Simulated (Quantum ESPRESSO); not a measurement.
# Moments of LaNiO3 from a parallel start

Aim: the moments that LaNiO3 holds when they start parallel.

Calculated with Quantum ESPRESSO 7.5; PBE; plane waves with GBRV 1.5 PBE potentials, no spin-orbit coupling.

## 1. The starting structure

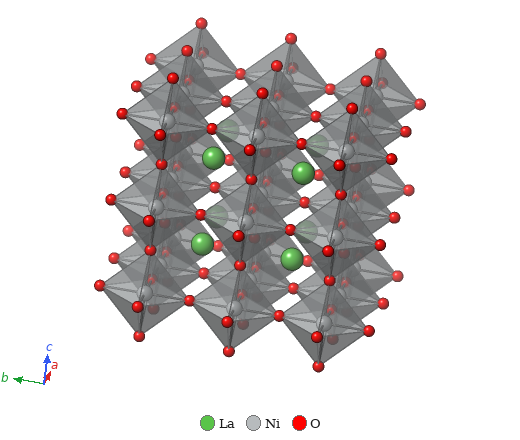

The cell as given, from a free direction (lanthanum green, nickel light grey, oxygen red). 2×2×2 cells are drawn. Some periodic images of atoms are drawn too.

Coordinates:

```cif
data_structure
_symmetry_space_group_name_H-M 'P 1'
_symmetry_Int_Tables_number 1
_cell_length_a 3.8570
_cell_length_b 3.8570
_cell_length_c 3.8570
_cell_angle_alpha 90.000
_cell_angle_beta 90.000
_cell_angle_gamma 90.000
_cell_volume 57.38
loop_
_atom_site_label
_atom_site_type_symbol
_atom_site_fract_x
_atom_site_fract_y
_atom_site_fract_z
_atom_site_occupancy
La1 La 0.50000 0.50000 0.50000 1
Ni2 Ni 0.00000 0.00000 0.00000 1
O3 O 0.50000 0.00000 0.00000 1
O4 O 0.00000 0.50000 0.00000 1
O5 O 0.00000 0.00000 0.50000 1
```

The cell comes from Materials Project 2023-11-01, a database of computed structures, and need not be the stable phase.

## 2. Run 1, typed as ferro +

The signs are those of the starting moments on the seeded atoms, the atoms that are given a moment.

ASE passes magmoms on as starting_magnetization. pw.x reads values of 1 or more as Bohr magnetons; where all are smaller, it reads them as fractions of the valence charge.

pw.py

```python
from ase import Atoms
from ase.calculators.espresso import Espresso, EspressoProfile

atoms = Atoms(['La', 'Ni', 'O', 'O', 'O'],
    cell=[[3.856999, 0.0, 0.0],
         [0.0, 3.856999, 0.0],
         [0.0, 0.0, 3.856999]],
    scaled_positions=[[0.5, 0.5, 0.5],
         [0.0, 0.0, 0.0],
         [0.5, 0.0, 0.0],
         [0.0, 0.5, 0.0],
         [0.0, 0.0, 0.5]],
    pbc=True,
    magmoms=[0.0, 2.0, 0.0, 0.0, 0.0])
input_data = {
    'control': {'calculation': 'scf', 'prefix': 'pwscf', 'outdir': './tmp', 'disk_io': 'nowf'},
    'system': {'ecutwfc': 40.0, 'ecutrho': 280.0, 'nbnd': 34, 'occupations': 'smearing', 'smearing': 'fd', 'degauss': 0.00734986, 'nspin': 2},
    'electrons': {'conv_thr': 1e-08, 'electron_maxstep': 150, 'mixing_beta': 0.3},
}
atoms.calc = Espresso(
    profile=EspressoProfile(command='mpirun -n 2 pw.x -nk 2', pseudo_dir='pseudo'),
    pseudopotentials={'La': 'la_pbe_v1.uspp.F.UPF', 'O': 'o_pbe_v1.2.uspp.F.UPF', 'Ni': 'ni_pbe_v1.4.uspp.F.UPF'},
    input_data=input_data,
    kpts=(6, 6, 6),
    koffset=(0, 0, 0))
energy = atoms.get_potential_energy(force_consistent=True)
print(f'free energy: {energy:.6f} eV')
print('site moments (muB):', atoms.get_magnetic_moments().round(3))
```

espresso.pwi

```
&CONTROL
   calculation      = 'scf'
   outdir           = './tmp'
   prefix           = 'pwscf'
   disk_io          = 'nowf'
   pseudo_dir       = 'pseudo'
/
&SYSTEM
   nbnd             = 34
   ecutwfc          = 40.0
   ecutrho          = 280.0
   occupations      = 'smearing'
   degauss          = 0.00734986
   smearing         = 'fd'
   nspin            = 2
   starting_magnetization(1) = 0.0
   starting_magnetization(2) = 2.0
   starting_magnetization(3) = 0.0
   ntyp             = 3
   nat              = 5
   ibrav            = 0
/
&ELECTRONS
   electron_maxstep = 150
   conv_thr         = 1e-08
   mixing_beta      = 0.3
/
&IONS
/
&CELL
/
&FCP
/
&RISM
/
ATOMIC_SPECIES
La  138.90547 la_pbe_v1.uspp.F.UPF
Ni  58.6934 ni_pbe_v1.4.uspp.F.UPF
O  15.999 o_pbe_v1.2.uspp.F.UPF

K_POINTS automatic
6 6 6  0 0 0

CELL_PARAMETERS angstrom
3.85699900000000 0.00000000000000 0.00000000000000
0.00000000000000 3.85699900000000 0.00000000000000
0.00000000000000 0.00000000000000 3.85699900000000

ATOMIC_POSITIONS angstrom
La  1.9284995000 1.9284995000 1.9284995000  
Ni  0.0000000000 0.0000000000 0.0000000000  
O  1.9284995000 0.0000000000 0.0000000000  
O  0.0000000000 1.9284995000 0.0000000000  
O  0.0000000000 0.0000000000 1.9284995000
```

Run with:

```
$ OMP_NUM_THREADS=1 python3 pw.py > pw.log
```

Log:

```text
free energy: -7389.129572 eV
site moments (muB): [-0.  0.  0.  0.  0.]

--- espresso.pwo ---
Program PWSCF v.7.5 starts

Warning: card &CELL ignored
Warning: card &FCP ignored
Warning: card &RISM ignored

     Message from routine setup:
     using ibrav=0 with symmetry is DISCOURAGED, use correct ibrav instead

     K-points division:     npool     =       2
     Subspace diagonalization in iterative solution of the eigenvalue problem:

     G-vector sticks info
     --------------------
     sticks:   dense  smooth     PW     G-vecs:    dense   smooth      PW
     Sum        1185     673    213                30647    13205    2325

     Using Slab Decomposition

     bravais-lattice index     =            0
     lattice parameter (alat)  =       7.2887  a.u.
     unit-cell volume          =     387.2088 (a.u.)^3
     number of atoms/cell      =            5
     number of atomic types    =            3
     number of electrons       =        47.00
     number of Kohn-Sham states=           34
     kinetic-energy cutoff     =      40.0000  Ry
     charge density cutoff     =     280.0000  Ry
     scf convergence threshold =      1.0E-08
     mixing beta               =       0.3000
     number of iterations used =            8  plain     mixing
     Exchange-correlation= SLA  PW   PBE  PBE
                           (   1   4   3   4   0   0   0)

     celldm(1)=   7.288672  celldm(2)=   0.000000  celldm(3)=   0.000000
     celldm(4)=   0.000000  celldm(5)=   0.000000  celldm(6)=   0.000000

     crystal axes: (cart. coord. in units of alat)
               a(1) = (   1.000000   0.000000   0.000000 )
               a(2) = (   0.000000   1.000000   0.000000 )
               a(3) = (   0.000000   0.000000   1.000000 )

     reciprocal axes: (cart. coord. in units 2 pi/alat)
               b(1) = (  1.000000  0.000000  0.000000 )
               b(2) = (  0.000000  1.000000  0.000000 )
               b(3) = (  0.000000  0.000000  1.000000 )

     PseudoPot. # 1 for La read from file:
     la_pbe_v1.uspp.F.UPF
     Pseudo is Ultrasoft + core correction, Zval = 11.0
     Generated by new atomic code, or converted to UPF format
     Using radial grid of  995 points,  8 beta functions with:
                l(1) =   0
                l(2) =   0
                l(3) =   1
                l(4) =   1
                l(5) =   2
                l(6) =   2
                l(7) =   3
                l(8) =   3
     Q(r) pseudized with  8 coefficients,  rinner =    1.700   1.700   1.700
                                                       1.700   1.700   1.700
                                                       1.700

     PseudoPot. # 2 for Ni read from file:
     ni_pbe_v1.4.uspp.F.UPF
     Pseudo is Ultrasoft + core correction, Zval = 18.0
     Generated by new atomic code, or converted to UPF format
     Using radial grid of  865 points,  6 beta functions with:
                l(1) =   0
                l(2) =   0
                l(3) =   1
                l(4) =   1
                l(5) =   2
                l(6) =   2
     Q(r) pseudized with 10 coefficients,  rinner =    0.980   0.980   0.980
                                                       0.980   0.980

     PseudoPot. # 3 for O  read from file:
     o_pbe_v1.2.uspp.F.UPF
     Pseudo is Ultrasoft + core correction, Zval =  6.0
     Generated by new atomic code, or converted to UPF format
     Using radial grid of  737 points,  5 beta functions with:
                l(1) =   0
                l(2) =   0
                l(3) =   1
                l(4) =   1
                l(5) =   2
     Q(r) pseudized with  8 coefficients,  rinner =    0.900   0.900   0.900
                                                       0.900   0.900

     atomic species   valence    mass     pseudopotential
     La               11.00   138.90547     La( 1.00)
     Ni               18.00    58.69340     Ni( 1.00)
     O                 6.00    15.99900     O ( 1.00)

     Starting magnetic structure
     atomic species   magnetization
     La              0.000
     Ni              0.111
     O               0.000

     48 Sym. Ops., with inversion, found

   Cartesian axes

     site n.     atom                  positions (alat units)
         1        La     tau(   1) = (   0.5000000   0.5000000   0.5000000  )
         2        Ni     tau(   2) = (   0.0000000   0.0000000   0.0000000  )
         3        O      tau(   3) = (   0.5000000   0.0000000   0.0000000  )
         4        O      tau(   4) = (   0.0000000   0.5000000   0.0000000  )
         5        O      tau(   5) = (   0.0000000   0.0000000   0.5000000  )

     number of k points=    20  Fermi-Dirac smearing, width (Ry)=  0.0073
                       cart. coord. in units 2pi/alat
        k(    1) = (   0.0000000   0.0000000   0.0000000), wk =   0.0046296
        k(    2) = (   0.0000000   0.0000000   0.1666667), wk =   0.0277778
        k(    3) = (   0.0000000   0.0000000   0.3333333), wk =   0.0277778
        k(    4) = (   0.0000000   0.0000000  -0.5000000), wk =   0.0138889
        k(    5) = (   0.0000000   0.1666667   0.1666667), wk =   0.0555556
        [... 15 further k-points ...]

     Dense  grid:    30647 G-vectors     FFT dimensions: (  40,  40,  40)

     Smooth grid:    13205 G-vectors     FFT dimensions: (  30,  30,  30)

     Check: negative core charge=   -0.000007
     Generating pointlists ...
     new r_m :   0.2917 (alat units)  2.1260 (a.u.) for type    1
     new r_m :   0.2063 (alat units)  1.5033 (a.u.) for type    2
     new r_m :   0.2063 (alat units)  1.5033 (a.u.) for type    3

     Initial potential from superposition of free atoms

     starting charge      44.9679, renormalised to      47.0000

     negative rho (up, down):  3.648E-02 3.648E-02
     Starting wfcs are   45 randomized atomic wfcs

     Self-consistent Calculation

     iteration #  1     ecut=    40.00 Ry     beta= 0.30
     Davidson diagonalization with overlap
     ethr =  1.00E-02,  avg # of iterations =  2.4

     total energy              =    -523.29743295 Ry
     estimated scf accuracy    <      45.87271663 Ry

     total magnetization       =     0.60 Bohr mag/cell
     absolute magnetization    =     0.77 Bohr mag/cell

     iteration #  2     ecut=    40.00 Ry     beta= 0.30
     Davidson diagonalization with overlap
     ethr =  1.00E-02,  avg # of iterations =  3.7

     total energy              =    -544.50368087 Ry
     estimated scf accuracy    <      27.58534496 Ry

     total magnetization       =     0.04 Bohr mag/cell
     absolute magnetization    =     0.12 Bohr mag/cell

     iteration #  3     ecut=    40.00 Ry     beta= 0.30
     Davidson diagonalization with overlap
     ethr =  1.00E-02,  avg # of iterations =  2.0

     negative rho (up, down):  1.233E-04 2.162E-06

     total energy              =    -542.41027031 Ry
     estimated scf accuracy    <      10.07089408 Ry

     total magnetization       =     0.10 Bohr mag/cell
     absolute magnetization    =     0.13 Bohr mag/cell

     [... further iterations left out ...]

     iteration # 17     ecut=    40.00 Ry     beta= 0.30
     Davidson diagonalization with overlap
     ethr =  8.44E-09,  avg # of iterations =  2.1

     negative rho (up, down):  2.641E-02 2.641E-02

     total energy              =    -543.09105369 Ry
     estimated scf accuracy    <       0.00000012 Ry

     total magnetization       =     0.00 Bohr mag/cell
     absolute magnetization    =     0.00 Bohr mag/cell

     iteration # 18     ecut=    40.00 Ry     beta= 0.30
     Davidson diagonalization with overlap
     ethr =  2.57E-10,  avg # of iterations =  2.1

     negative rho (up, down):  2.641E-02 2.641E-02

     total energy              =    -543.09105382 Ry
     estimated scf accuracy    <       0.00000005 Ry

     total magnetization       =     0.00 Bohr mag/cell
     absolute magnetization    =     0.00 Bohr mag/cell

     iteration # 19     ecut=    40.00 Ry     beta= 0.30
     Davidson diagonalization with overlap
     ethr =  1.05E-10,  avg # of iterations =  2.8

     negative rho (up, down):  2.642E-02 2.642E-02

     total energy              =    -543.09105390 Ry
     estimated scf accuracy    <       0.00000002 Ry

     total magnetization       =     0.00 Bohr mag/cell
     absolute magnetization    =     0.00 Bohr mag/cell

     iteration # 20     ecut=    40.00 Ry     beta= 0.30
     Davidson diagonalization with overlap
     ethr =  4.25E-11,  avg # of iterations =  2.0

     negative rho (up, down):  2.642E-02 2.642E-02

     Magnetic moment per site  (integrated on atomic sphere of radius R)
     atom   1 (R=0.292)  charge=  7.2975  magn= -0.0000
     atom   2 (R=0.206)  charge= 15.2721  magn=  0.0000
     atom   3 (R=0.206)  charge=  5.2871  magn=  0.0000
     atom   4 (R=0.206)  charge=  5.2871  magn=  0.0000
     atom   5 (R=0.206)  charge=  5.2871  magn=  0.0000

     End of self-consistent calculation

     [... lines left out ...]
     the Fermi energy is    13.2080 ev

!    total energy              =    -543.09105396 Ry
     estimated scf accuracy    <          9.4E-10 Ry
     smearing contrib. (-TS)   =      -0.00258539 Ry
     internal energy E=F+TS    =    -543.08846857 Ry

     The total energy is F=E-TS. E is the sum of the following terms:
     one-electron contribution =    -302.06057135 Ry
     hartree contribution      =     182.03297066 Ry
     xc contribution           =    -106.78109386 Ry
     ewald contribution        =    -316.27977401 Ry

     total magnetization       =     0.00 Bohr mag/cell
     absolute magnetization    =     0.00 Bohr mag/cell

     convergence has been achieved in  20 iterations

=------------------------------------------------------------------------------=
   JOB DONE.
=------------------------------------------------------------------------------=
```

Run time: 36 s. Hardware: 2 MPI ranks of Intel Xeon 6975P-C (Granite Rapids), shared host; peak memory 0.58 GiB.

The spin moment in the atom's sphere vanishes on all atoms.

Read from the output:

| Property | Result |
| --- | --- |
| smearing term TS | 0.03518 eV |
| magnetization | 0 μB |
| absolute magnetization | 0 μB |
| final state | non-magnetic |

[end of part 1 of 2]

[Logs and program files are shortened in this print: banners, set-up blocks, solver, clock and traceback lines can be left out without a mark of their own.]

[Logs are printed without paths, hosts, clocks, repeated set-up lines and the standing remarks that a program may print on its own settings, such as how far it seeks lower states.]

[Hosts, paths, dates, database ids (printed as entryN), source tags and the programs' standing remarks are cut or masked in the printed files.]

[Where a cell is said to come from a database of computed structures, the database is the Materials Project.]
